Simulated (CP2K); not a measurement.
# revPBE-D3(BJ)/TZV2P-MOLOPT-PBE-GTH (core potential) run of HBS (hydrogen boron sulfide)

What is the energy change on altering one bond length of HBS (hydrogen boron sulfide) at revPBE-D3(BJ)/TZV2P-MOLOPT-PBE-GTH (core potential)? 

The results are computed with CP2K 2026.2.

3 further runs of the same task are left out: 1 that didn't finish, 2 set aside as unsound or not needed.

**Experimental background.**

NIST CCCBDB quotes, for the gas: dipole moment 1.3 D.

How close the calculation comes is told below.

## Step 1: The structure to begin with

The species is HBS (3 atoms), meant as a singlet with charge 0. SMILES: `B=S`. The shape is that of a PBE0-D4/def2-TZVP optimisation.

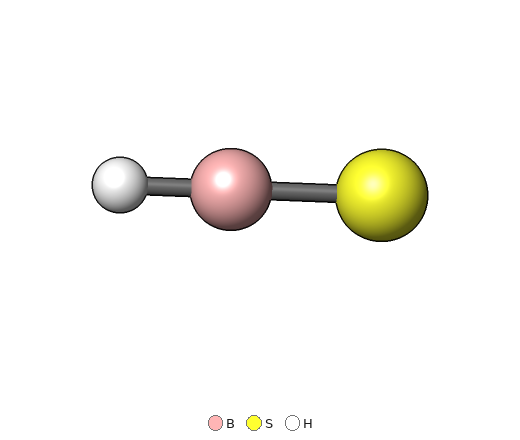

Viewed from a chosen angle; boron pink, sulfur yellow, hydrogen white.

## Step 2: The energy at revPBE-D3(BJ)/TZV2P-MOLOPT-PBE-GTH (core potential)

File molecule.xyz:

```xyz
3

B     -0.038660    -0.014560     0.134750
S      0.399170     0.147640    -1.393290
H     -0.360510    -0.133080     1.258530
```

File molecule.inp:

```
&GLOBAL
  PROJECT molecule
  RUN_TYPE ENERGY
  PRINT_LEVEL MEDIUM
&END GLOBAL
&FORCE_EVAL
  METHOD Quickstep
  &DFT
    BASIS_SET_FILE_NAME BASIS_MOLOPT_UZH
    POTENTIAL_FILE_NAME POTENTIAL_UZH
    &QS
      METHOD GPW
      EPS_DEFAULT 1.0E-10
    &END QS
    ! real-space grids
    &MGRID
      CUTOFF 400
      REL_CUTOFF 50
      NGRIDS 4
    &END MGRID
    &POISSON
      PERIODIC NONE
      POISSON_SOLVER MULTIPOLE
    &END POISSON
    ! self-consistent field
    &SCF
      SCF_GUESS ATOMIC
      EPS_SCF 1.0E-06
      MAX_SCF 50
      &OT
        MINIMIZER DIIS
        PRECONDITIONER FULL_SINGLE_INVERSE
      &END OT
      &OUTER_SCF
        EPS_SCF 1.0E-06
        MAX_SCF 5
      &END OUTER_SCF
    &END SCF
    &XC
      &XC_FUNCTIONAL
        &PBE
          PARAMETRIZATION REVPBE
        &END PBE
      &END XC_FUNCTIONAL
      &VDW_POTENTIAL
        POTENTIAL_TYPE PAIR_POTENTIAL
        &PAIR_POTENTIAL
          TYPE DFTD3(BJ)
          PARAMETER_FILE_NAME dftd3.dat
          REFERENCE_FUNCTIONAL revPBE
          R_CUTOFF 15
        &END PAIR_POTENTIAL
      &END VDW_POTENTIAL
    &END XC
    &PRINT
      &MOMENTS
        PERIODIC F
        REFERENCE COM
        MAX_MOMENT 1
      &END MOMENTS
      &MO_CUBES
        NLUMO 3
        NHOMO -1
        WRITE_CUBE F
      &END MO_CUBES
      &HIRSHFELD OFF
      &END HIRSHFELD
    &END PRINT
  &END DFT
  ! structure
  &SUBSYS
    ! box in angstrom
    &CELL
      ABC 7.8 7.3 9.7
      PERIODIC NONE
    &END CELL
    &TOPOLOGY
      COORD_FILE_NAME molecule.xyz
      COORD_FILE_FORMAT XYZ
      &CENTER_COORDINATES
      &END CENTER_COORDINATES
    &END TOPOLOGY
    &KIND B
      BASIS_SET TZV2P-MOLOPT-PBE-GTH-q3
      POTENTIAL GTH-PBE-q3
    &END KIND
    &KIND S
      BASIS_SET TZV2P-MOLOPT-PBE-GTH-q6
      POTENTIAL GTH-PBE-q6
    &END KIND
    &KIND H
      BASIS_SET TZV2P-MOLOPT-PBE-GTH-q1
      POTENTIAL GTH-PBE-q1
    &END KIND
  &END SUBSYS
&END FORCE_EVAL
```

Started as:

```bash
$ OMP_NUM_THREADS=1 cp2k.psmp -i molecule.inp > molecule.out 2>&1
```

The program printed, cut to the lines that bear on the results:

```text
CP2K| version string:                                       CP2K version 2026.2
[...]
 GLOBAL| Method name                                                        CP2K
[...]
 GLOBAL| Run type                                                         ENERGY
[...]
 DFT| Spin restricted Kohn-Sham (RKS) calculation                            RKS
 DFT| Multiplicity                                                             1
[...]
 DFT| Charge                                                                   0
[...]
 FUNCTIONAL| PBE:
[...]
 QS| Method:                                                                 GPW
[...]
 QS| Density cutoff [a.u.]:                                                200.0
[...]
 QS| Relative density cutoff [a.u.]:                                        25.0
[...]
                             - Atoms:                                          3
[...]
                             - Spherical basis functions:                     72
[...]
 Number of electrons:                                                         10
[...]
     1 OT DIIS     0.80E-01    0.9     0.18337986       -12.9598600665 -1.30E+01
[...]
    23 OT DIIS     0.80E-01    1.0     0.00000069       -13.6417384195 -3.53E-11
  *** SCF run converged in    23 steps ***
[...]
  Overlap energy of the core charge distribution:               0.00000458255914
  Self energy of the core charge distribution:                -31.63364105953426
  Core Hamiltonian energy:                                      7.76216453044805
  Hartree energy:                                              13.84019422176323
  Exchange-correlation energy:                                 -3.60678826484097
  Dispersion energy:                                           -0.00367242986238
  Total energy:                                               -13.64173841946719
[...]
                     Mulliken Population Analysis
 #  Atom  Element  Kind  Atomic population                           Net charge
       1     B        1          2.699929                              0.300071
       2     S        2          6.313812                             -0.313812
       3     H        3          0.986259                              0.013741
 # Total charge                             10.000000                  0.000000
[...]
  Dipole moment [Debye]
    X= -0.3404512E+00 Y= -0.1271725E+00 Z=  0.1162817E+01  Total=      1.2182874
[...]
 HOMO - LUMO gap [eV] :    5.291602
 ENERGY| Total FORCE_EVAL ( QS ) energy [hartree]            -13.641738419467190
[...]
```

Run time: 25 s. Hardware: 1 thread of Arm Neoverse N1, shared host; peak memory 0.51 GiB.

## Step 3: The distorted shape, same level

File mol.inp:

```
&GLOBAL
 PROJECT_NAME mol
 RUN_TYPE ENERGY
 PRINT_LEVEL MEDIUM
&END GLOBAL

&FORCE_EVAL
 METHOD QS
 &DFT
  BASIS_SET_FILE_NAME BASIS_MOLOPT_UZH
  POTENTIAL_FILE_NAME POTENTIAL_UZH
  CHARGE 0
  MULTIPLICITY 1
  ! Quickstep
  &QS
   METHOD GPW
   EPS_DEFAULT 1.0E-10
  &END QS
  &MGRID
   CUTOFF 400
   REL_CUTOFF 50
   NGRIDS 4
  &END MGRID
  &POISSON
   PERIODIC NONE
   POISSON_SOLVER MULTIPOLE
  &END POISSON
  &SCF
   SCF_GUESS ATOMIC
   EPS_SCF 1.0E-06
   MAX_SCF 100
   ADDED_MOS 5
   &DIAGONALIZATION
    ALGORITHM STANDARD
   &END DIAGONALIZATION
   &MIXING
    METHOD DIRECT_P_MIXING
    ALPHA 0.4
   &END MIXING
  &END SCF
  ! exchange and correlation
  &XC
   &XC_FUNCTIONAL
    &PBE
     PARAMETRIZATION REVPBE
    &END PBE
   &END XC_FUNCTIONAL
   &VDW_POTENTIAL
    POTENTIAL_TYPE PAIR_POTENTIAL
    &PAIR_POTENTIAL
     TYPE DFTD3(BJ)
     PARAMETER_FILE_NAME dftd3.dat
     REFERENCE_FUNCTIONAL revPBE
     R_CUTOFF 15
    &END PAIR_POTENTIAL
   &END VDW_POTENTIAL
  &END XC
  &PRINT
   &MOMENTS
    PERIODIC F
    REFERENCE COM
    MAX_MOMENT 1
   &END MOMENTS
   &MO ON
    ENERGIES T
    OCCUPATION_NUMBERS T
    NDIGITS 6
    &EACH
     QS_SCF 0
    &END EACH
    ADD_LAST NUMERIC
   &END MO
   &HIRSHFELD OFF
   &END HIRSHFELD
  &END PRINT
 &END DFT
 &SUBSYS
  &CELL
   ABC [angstrom] 7.8 7.3 9.8
   PERIODIC NONE
  &END CELL
  &COORD
   B      0.009618     0.003218    -0.033820
   S      0.447448     0.165418    -1.561860
   H     -0.360510    -0.133080     1.258530
  &END COORD
  &TOPOLOGY
   &CENTER_COORDINATES
   &END CENTER_COORDINATES
  &END TOPOLOGY
  &KIND B
   BASIS_SET TZV2P-MOLOPT-PBE-GTH-q3
   POTENTIAL GTH-PBE-q3
  &END KIND
  &KIND S
   BASIS_SET TZV2P-MOLOPT-PBE-GTH-q6
   POTENTIAL GTH-PBE-q6
  &END KIND
  &KIND H
   BASIS_SET TZV2P-MOLOPT-PBE-GTH-q1
   POTENTIAL GTH-PBE-q1
  &END KIND
 &END SUBSYS
&END FORCE_EVAL
```

Started as:

```bash
$ OMP_NUM_THREADS=1 cp2k.psmp mol.inp > mol.out
```

The program printed, cut to the lines that bear on the results:

```text
CP2K| version string:                                       CP2K version 2026.2
[...]
 GLOBAL| Method name                                                        CP2K
[...]
 GLOBAL| Run type                                                         ENERGY
[...]
 DFT| Spin restricted Kohn-Sham (RKS) calculation                            RKS
 DFT| Multiplicity                                                             1
[...]
 DFT| Charge                                                                   0
[...]
 FUNCTIONAL| PBE:
[...]
 QS| Method:                                                                 GPW
[...]
 QS| Density cutoff [a.u.]:                                                200.0
[...]
 QS| Relative density cutoff [a.u.]:                                        25.0
[...]
                             - Atoms:                                          3
[...]
                             - Spherical basis functions:                     72
[...]
 Number of electrons:                                                         10
[...]
     1 P_Mix/Diag. 0.40E+00    0.9     0.93979040       -13.4052936570 -1.34E+01
[...]
    13 DIIS/Diag.  0.52E-06    1.0     0.00000029       -13.6305887195 -2.47E-11
  *** SCF run converged in    13 steps ***
[...]
  Overlap energy of the core charge distribution:               0.00000221877287
  Self energy of the core charge distribution:                -31.63364105953426
  Core Hamiltonian energy:                                      7.64668558785353
  Hartree energy:                                              13.92394208294741
  Exchange-correlation energy:                                 -3.56389302561361
  Dispersion energy:                                           -0.00368452388610
  Total energy:                                               -13.63058871946015
[...]
                     Mulliken Population Analysis
 #  Atom  Element  Kind  Atomic population                           Net charge
       1     B        1          2.718916                              0.281084
       2     S        2          6.301810                             -0.301810
       3     H        3          0.979275                              0.020725
 # Total charge                             10.000000                  0.000000
[...]
  Dipole moment [Debye]
    X= -0.3178268E+00 Y= -0.1186672E+00 Z=  0.1085728E+01  Total=      1.1374977
 ENERGY| Total FORCE_EVAL ( QS ) energy [hartree]            -13.630588719460155
[...]
```

It took 14 s on 1 thread of Arm Neoverse N1, shared host; peak memory 0.51 GiB.

## Step 4: Results

Level: revPBE-D3(BJ)/TZV2P-MOLOPT-PBE-GTH (core potential).

| quantity | value |
| --- | --- |
| first shape: total energy | -13.64174 Eh |
| first shape: dipole moment | 1.22 D |
| first shape: HOMO energy | -7.25 eV |
| first shape: LUMO energy | -1.95 eV |
| first shape: HOMO–LUMO gap | 5.29 eV |
| first shape: dispersion energy | -9.64 kJ/mol |
| distorted shape: total energy | -13.63059 Eh |
| distorted shape: dipole moment | 1.14 D |
| distorted shape: HOMO energy | -7.29 eV |
| distorted shape: LUMO energy | -1.97 eV |
| distorted shape: HOMO–LUMO gap | 5.31 eV |
| distorted shape: dispersion energy | -9.67 kJ/mol |
| energy change with the B1–H3 bond stretched from 1.175 to 1.351 Å | 0.303 eV |

What this shows: With the B1–H3 bond stretched from 1.175 to 1.351 Å the energy rises by 0.30 eV (7.0 kcal/mol). The first shape isn't relaxed at this level, so the change isn't measured from a minimum. Experiment gives 1.30 D for the dipole moment (NIST CCCBDB), so the computed value is 0.08 D (6 %) too low.
